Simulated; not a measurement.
# The band structure of WS₂, by element

Two layers of WS₂, a = 3.153 Å in the plane. Computed with PBE and spin–orbit coupling (a plane-wave cutoff of 420 eV and 6 × 6 × 1 k-points). The size of the dots shows how much of each state lies on each element, as shares of the weight projected on atoms.

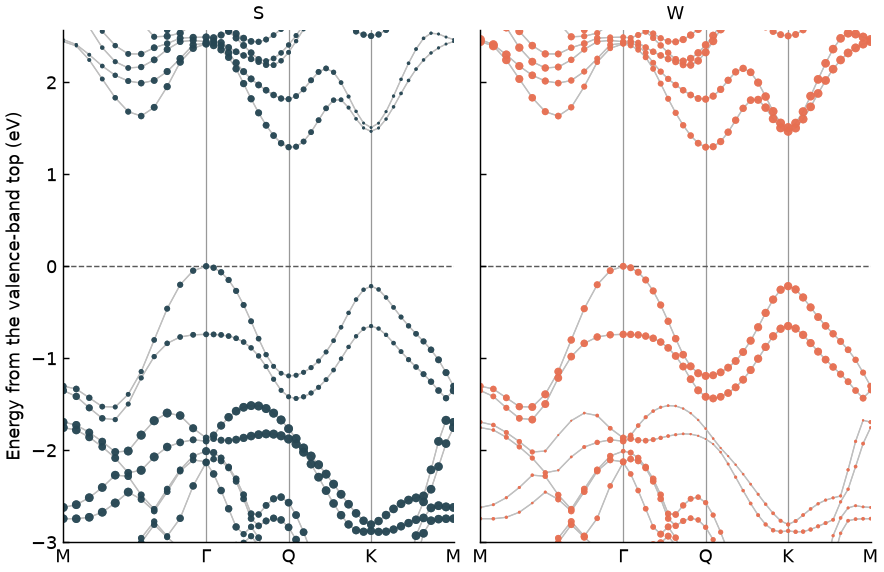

At the valence-band top, at Γ, 54 % of the weight lies on W and 46 % on S. At the conduction-band bottom, at Q, 55 % of the weight lies on W and 45 % on S. On the lines shown, the highest filled state is at Γ, the lowest empty one at Q. The gap between them is 1.29 eV and indirect; the smallest vertical gap is 1.68 eV, at K. Gaps from PBE tend to fall short of measured ones, often by a third or more.

Cost of the run (SCF and bands, PBE+D3(BJ), spin-orbit, WS2, 6 atoms, k-mesh 6×6×1, cutoff 420 eV): 49 s of wall time on 4 threads of Arm Neoverse V2, shared host.
